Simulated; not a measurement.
# Second-order optical response of InBiSe2S (model structure)

Aim: the second-order susceptibility of InBiSe2S (model structure), which has no centre of inversion. The cell was made here by substitution or stacking, whether or not such a phase is known.

Calculated with an electronic-structure code; DFT, PBE, plane-wave PAW, default files, scalar-relativistic, independent-particle optical response without local fields.

### Step 1. Starting point

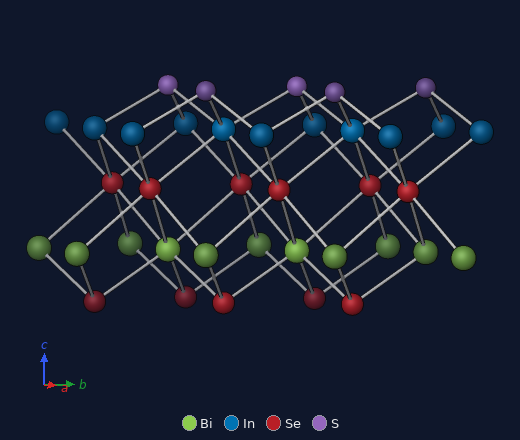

Start, viewed from the side, with the c axis up; bismuth green, indium blue, selenium red, sulfur purple. 1×2×1 cells are drawn. Some periodic images of atoms are drawn too.

The cell holds 5 atoms: 1 Bi, 1 In, 2 Se and 1 S. Cell: a = 4.035 Å, b = 4.035 Å, c = 36.934 Å, α = 90.0°, β = 90.0°, γ = 60.0°. The Se of the upper face replaced by S in a single layer of InBiSe3. Vacuum lies along c. The height across the vacuum is the one that the program set for its solve, not the one typed.

### Step 2. Relaxation

The structure was built or cut out here, so it is relaxed before any spectrum is computed.

This step: DFT, PBE, plane-wave PAW, default files, scalar-relativistic, relaxation.

File input.yaml:

```yaml
crystal:
  lattice:
    - [4.03499268, 0.0, 0.0]
    - [2.01749635, 3.49440617, 0.0]
    - [0.0, 0.0, 22.70622217]
  atoms:
    - { symbol: Bi, position: [0.33333333, 0.33333333, 0.42395942] }
    - { symbol: In, position: [0.66666667, 0.66666667, 0.58838353] }
    - { symbol: Se, position: [0.0, 0.0, 0.51001879] }
    - { symbol: Se, position: [0.66666667, 0.66666667, 0.3553934] }
    - { symbol: S, position: [0.33333333, 0.33333333, 0.6446066] }
  periodic: [true, true, false]
kpoints:
  mp_grid: { grid: [8, 8, 1] }
scf:
  occupations: { method: fermi_dirac, width: 0.05 }
hamiltonian:
  xc: pbe
  pseudopotentials: { kind: paw }
output:
  forces: true
  stress: true
relax:
  f_tol: 0.02
  max_steps: 50
  cell: {}
```

The run is started by

```console
$ dft run input.yaml --threads 4 --pin off --max-ram 8192MiB --backend cpu --events-out ev --progress --plain --runs-dir out
```

Numbers of over 12 decimals in the logs are rounded to 6 here.

What it wrote:

```text
[...]
cell:  # Å, volume = 521.2303 Å³
    - [4.036798, -5.776086037425131e-9, 0]
    - [2.018399, 3.495970, 0]
    - [0, 0, 36.933878]
  atoms:
    - { symbol: Bi, position: [0.333333, 0.333333, 0.260065] }
    - { symbol: In, position: [0.666667, 0.666667, 0.364475] }
    - { symbol: Se, position: [1.2245307836589129e-18, 0, 0.314754] }
    - { symbol: Se, position: [0.666667, 0.666667, 0.215882] }
    - { symbol: S, position: [0.333333, 0.333333, 0.395522] }
[key lines of the parts left out:]
SCF converged after 8 iterations
Free energy (F): -29836.780949 eV
Fermi energy:    -5.424234 eV
P = ½ c Tr σ = -0.0117 N/m
```

The job ended after 28 s (4 threads of Arm Neoverse V2, shared host; peak memory 0.9 GiB; 1.8 min of CPU time).

With the open boundary the program solves in a cell lengthened to 36.9 Å along the normal; volumes below are of that cell.

Step by step:

```
step  energy less that of the first step (eV)  largest force component (eV/Å)  volume (Å³)
   1                                   0.0000                          0.9018       520.76
   2                                   0.0257                          0.7857       525.22
   3                                  -0.0832                          0.0434       523.53
   4                                  -0.0839                          0.0114       521.56
   5                                  -0.0840                          0.0048       521.23
  6*                                  -0.0840                          0.0048       521.23
```

Relaxation steps marked * repeat the geometry before them on a plane-wave basis chosen anew for their cell, so energy and pressure can jump there. Relaxation step 2 was tried and not accepted.

The run keeps the 6 symmetry operations that it works with, so distortions that break them were not tested.

```
cell as run  before  after  change
      a (Å)   4.035  4.037  +0.0 %
      b (Å)   4.035  4.037  +0.0 %
```

The atoms that moved most (Å, along periodic axes as changes of fractional coordinates times the final cell, across vacuum about the mean position):

```
atom     dx     dy      dz  length
 In2  0.000  0.000   0.102   0.102
 Se4  0.000  0.000  -0.096   0.096
 Se3  0.000  0.000   0.045   0.045
  S5  0.000  0.000  -0.028   0.028
 Bi1  0.000  0.000  -0.021   0.021
```

The relaxed structure:

```cif
data_structure
_symmetry_space_group_name_H-M 'P 1'
_symmetry_Int_Tables_number 1
_cell_length_a 4.0368
_cell_length_b 4.0368
_cell_length_c 36.9339
_cell_angle_alpha 90.000
_cell_angle_beta 90.000
_cell_angle_gamma 60.000
_cell_volume 521.23
loop_
_atom_site_label
_atom_site_type_symbol
_atom_site_fract_x
_atom_site_fract_y
_atom_site_fract_z
_atom_site_occupancy
Bi1 Bi 0.33333 0.33333 0.26006 1
In2 In 0.66667 0.66667 0.36448 1
Se3 Se 0.00000 0.00000 0.31475 1
Se4 Se 0.66667 0.66667 0.21588 1
S5 S 0.33333 0.33333 0.39552 1
```

The relaxation ends with a largest force component of 0.0048 eV/Å.

### Step 3. Ground state and bands

First the ground state: is it a metal or has it a gap?

This step: DFT, PBE, plane-wave PAW, default files, scalar-relativistic, ground state.

File input.yaml:

```yaml
crystal:
  lattice:
    - [4.0367982078, -5.8e-09, 0.0]
    - [2.0183991089, 3.495969795, 0.0]
    - [0.0, 0.0, 36.9338783474]
  atoms:
    - { symbol: Bi, position: [0.3333333333, 0.3333333333, 0.2600648435] }
    - { symbol: In, position: [0.6666666667, 0.6666666667, 0.3644752193] }
    - { symbol: Se, position: [0.0, 0.0, 0.3147544965] }
    - { symbol: Se, position: [0.6666666667, 0.6666666667, 0.2158815799] }
    - { symbol: S, position: [0.3333333333, 0.3333333333, 0.3955222609] }
  periodic: [true, true, false]
kpoints:
  mp_grid: { grid: [8, 8, 1] }
  band_path:
    path:
      - [0.0, 0.0, 0.0]
      - [0.0, -0.5, 0.0]
      - [0.33333333, -0.33333333, 0.0]
      - [0.0, 0.0, 0.0]
    npoints: 20
scf:
  occupations: { method: fermi_dirac, width: 0.05 }
  n_extra_bands: 9
hamiltonian:
  xc: pbe
  pseudopotentials: { kind: paw }
output:
  forces: true
  stress: true
  populations: true
  write_bands: true
  write_density: true
  write_potential: true
  elf: true
  volumetric_format: npy
```

What it wrote:

```text
[...]
Crystal: 5 atoms, lattice volume = 521.230 Å³
Basis set: ecut = 420 eV, 10215 PW (Γ), exchange–correlation on 54×54×500 points (8 copies of the dense FFT grid, shifted against one another)
Bands: 42, of which v1, the nominal top of the filled ones, is band 33 counted from 1 (32 counted from 0)
[...]
k-points: 10 of 64 (time reversal used)
[...]
SCF 1 converged in 8 iterations: F = -29836.780949 eV  dr2 = 9.35e-8
[...]
SCF converged after 8 iterations
Free energy (F): -29836.780949 eV
[...]
Fermi energy:    -5.424237 eV
[...]
```

The job ended after 19 s (4 threads; peak memory 1.4 GiB).

Read-outs, printed or worked out from the files:

| Item | Value |
| --- | --- |
| free energy | -29836.7809 eV |
| Fermi energy | -5.424 eV |
| gap by band count | 1.149 eV |
| electrons | 66 |
| symmetry operations | 6 |
| gap on the path | 1.108 eV |
| least direct gap on the path | 1.493 eV |

There is a gap, 1.11 eV on the path.

### Step 4. Spectrum

With the density converged, the vertical transitions are summed over the zone.

This step: DFT, PBE, plane-wave PAW, default files, scalar-relativistic, independent-particle optical response without local fields.

input.yaml, the sections that differ from step 3:

```yaml
kpoints:
  mp_grid: { grid: [8, 8, 1] }
scf:
  occupations: { method: fixed }
output:
  optics:
    e_range: [0, 12]
    de: 0.05
    sigma: 0.05
    nscf_kmesh: { grid: [12, 12, 1] }
    bands: { spectra_wanted_up_to: 12 }
# crystal, hamiltonian: as in step 3
```

What it wrote:

```text
[...]
Crystal: 5 atoms, lattice volume = 521.230 Å³
Basis set: ecut = 420 eV, 10215 PW (Γ)
Bands: 40, of which v1, the nominal top of the filled ones, is band 33 counted from 1 (32 counted from 0)
Symmetry: 6 space group operations
[...]
k-points: 10 of 64 (time reversal used)
[...]
SCF iter   1: F=—  HF=-29836.782190 eV  |F-HF|=—  |Δ(HF+E_count)|=         —  Δρ=9.21e-4  dr2=2.05e-2  ethr=1.77e-3  ⟨swp⟩=7.4  Hψ=1629  notcnv=0  defer=50
[...]
SCF iter  14: F=-29836.780947 eV  HF=-29836.780947 eV  |F-HF|=7.28e-11  |Δ(HF+E_count)|=  5.09e-11  Δρ=1.98e-8  dr2=3.22e-12  ethr=1.00e-12  ⟨swp⟩=23.8  Hψ=2672  notcnv=0
SCF 1 converged in 14 iterations: F = -29836.780947 eV  dr2 = 3.22e-12
[...]
NSCF: frozen V_eff on 19 k-points
[...]
output.optics: what the bands over the 94 summed would add to eps1, eps2 and the energy-loss function is held between a lower and an upper bound (8 Lanczos steps). eps1, eps2 and their loss function (loss_summed_bands) are given on every row as the summed bands alone make them. Along an axis, on a row where the two bounds hold the loss function to about 1 % of the greater of itself and 0.5 % of |1/eps|, its cell (loss_completed) is given, with the completed eps1 and eps2 that it is formed of (a cell that is left empty reads nan in the table and null in the record). The two bounds hold it so along every axis on all 241 rows up to 12.000 eV. [rest of the remark cut]
SCF converged after 14 iterations
Free energy (F): -29836.780947 eV
[...]
Internal energy: -29836.780947 eV  (E = F + TS)
E sigma→0 (E₀):  -29836.780947 eV
Fermi energy:    -6.057076 eV
[...]
--- Band table (eV; the first three rows and the last of 10) ---
  k-point 0: bands = [... 29 lower, -7.0362, -6.5544, -6.5544, -6.4013, -4.9082, -3.7996, -3.3609, -3.3609, ... 3 higher]
  k-point 1: bands = [... 29 lower, -7.1874, -6.8235, -6.5088, -6.0571, -4.4202, -3.6824, -3.1460, -2.9823, ... 3 higher]
  k-point 2: bands = [... 29 lower, -7.5583, -6.8518, -6.5629, -6.5610, -4.3315, -3.3985, -2.8271, -2.4510, ... 3 higher]
  k-point 9: bands = [... 29 lower, -8.0019, -7.8300, -7.0408, -6.3304, -4.2974, -3.2279, -2.4336, -1.8709, ... 3 higher]
  ° read free of the cell's end (the report's vacuum.weakly_bound_levels)
```

The job ended after 1.8 min (4 threads; peak memory 1.7 GiB).

Read-outs, printed or worked out from the files:

* static polarisability along x: 10.35 Å
* onset (0.5 % absorbance, or the direct gap if higher): 1.560 eV
* strongest absorbance peak: 3.297 eV
* peak absorbance: 30.89 %
* least direct gap on the mesh: 1.493 eV
* bands summed: 94
* spectra valid up to: 18.30 eV
* program's estimate of the k-sum error in Im epsilon: 0.08 %
* electrons in the f-sum: 29.67

The absorbance of the free sheet, E ∥ x or y has structure finer than the step of the table below, so its rows give means over 0.5 eV, whole bins alone (the curve runs from 0 to 12 eV). Peaks (eV: height): 2.10: 22.8, 3.05: 28.1, 3.30: 30.9, 4.50: 21.5, 5.55: 13.4, 7.70: 18.7.

The absorbance of the free sheet, E ∥ x or y by photon energy; means over each step:

```
photon energy (eV)  absorbance of the free sheet, E ∥ x or y (%)
               1.0                                             0
               1.5                                          2.02
               2.0                                          14.9
               2.5                                          13.4
               3.0                                          22.0
               3.5                                          27.3
               4.0                                          19.6
               4.5                                          17.1
               5.0                                          10.7
               5.5                                          10.4
               6.0                                          11.1
               6.5                                          10.9
               7.0                                          11.3
               7.5                                          16.2
               8.0                                          16.1
               8.5                                          12.2
               9.0                                          10.5
               9.5                                          9.55
              10.0                                          7.91
              10.5                                          7.10
              11.0                                          7.17
              11.5                                          6.73
```

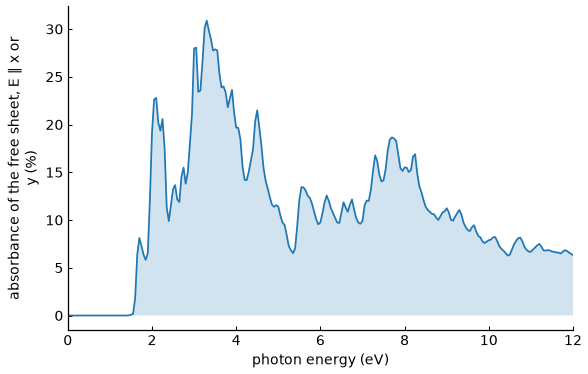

Absorbance of the free sheet, E ∥ x or y against photon energy.

### Step 5. Second-order susceptibility

The static χ(2) follows from first-order wave functions by the 2n+1 theorem, local fields included.

This step: DFT, PBE, plane-wave PAW, default files, scalar-relativistic, static second-order response by perturbation theory.

Edit input.yaml of step 4 so:

```diff
@@ -19,8 +19,3 @@
   pseudopotentials: { kind: paw }
-output:
-  optics:
-    e_range: [0, 12]
-    de: 0.05
-    sigma: 0.05
-    nscf_kmesh: { grid: [12, 12, 1] }
-    bands: { spectra_wanted_up_to: 12 }
+dielectric:
+  raman: true
```

What it wrote:

```text
[...]
Crystal: 5 atoms, lattice volume = 521.230 Å³
Basis set: ecut = 420 eV, 10215 PW (Γ), exchange–correlation on 54×54×500 points (8 copies of the dense FFT grid, shifted against one another)
Bands: 40, of which v1, the nominal top of the filled ones, is band 33 counted from 1 (32 counted from 0)
[...]
k-points: 21 of 64 (irreducible under 2 space group operations, time reversal used)
[...]
SCF 1 converged in 11 iterations: F = -29836.780949 eV  dr2 = 9.05e-11
[...]
DFPT response loops at Γ: preconditioner auto → none (the input reference at scf.mixing.eps_inf says where Resta's filter doesn't serve); β = 0.50; Broyden in place of MSR1
[...]
Bands: 34, of which v1, the nominal top of the filled ones, is band 33 counted from 1 (32 counted from 0)
k-points: 55
[...]
SCF 1 converged in 8 iterations: F = -29836.723879 eV  dr2 = 5.29e-11
[...]
SCF converged after 11 iterations
Free energy (F): -29836.780949 eV
[...]
Fermi energy:    -6.057166 eV
[...]
ε∞ (high-frequency dielectric tensor):
[...]
α∞ (the layer's polarisability for a field applied outside it; Å, Gaussian; ε∞ is over the cell's 36.934 Å):
[...]
solved inside a basis spanned on kpoints, on 10×10×2 k-points transformed towards the longest dipole: ε∞ is read to err by 2.1e-2, Z* by 2.9e-2 e (field_mesh: kpoints solves on kpoints); Z* is corrected for what the basis lacks
[...]
```

It took 18 min on 4 threads; peak memory 3.7 GiB; 68 min of CPU time.

This step gave:

| Item | Value |
| --- | --- |
| largest chi(2) component at low energy | 154.6 nm pm/V |

Static second-order susceptibility; symmetry ties some of these components together, cell value times cell height. Chi2, by row:

```
component  χ(2) (nm·pm/V)
      xxy           154.6
      xxz           -9.06
      yyy          -154.6
      yyz           -9.06
```

### Step 6. Summary of results

```
gap on the path                                                      : 1.11 eV
least direct gap on the path                                         : 1.49 eV
static polarisability along x                                        : 10.3 Å
onset (0.5 % absorbance, or the direct gap if higher)                : 1.56 eV
strongest absorbance peak                                            : 3.30 eV
peak absorbance                                                      : 30.9 %
largest chi(2) component at low energy (second-order susceptibility) : 155 nm pm/V
```

**Reading.** The largest component at low energy is 155 nm pm/V. In the base spectrum excitons and phonon-assisted transitions are missing, and so are local fields; PBE gaps are as a rule too small, which pulls the onset down and the polarisability up, while the missing spin-orbit coupling works the other way with such heavy atoms. In the base run ε includes the program's bounded estimate of what the bands above those summed add. Spin-orbit coupling is left out although heavy atoms are present. In the base run the cell is 36.9 Å high, and the in-plane polarisability is (ε − 1) times that height over 4π; a run in another cell uses its own height.

[Logs are printed without paths, hosts, clocks, repeated set-up lines and the standing remarks that a program may print on its own settings, such as how far it seeks lower states.]

[Hosts, paths, dates, database ids (printed as entryN), source tags and the programs' standing remarks are cut or masked in the printed files.]
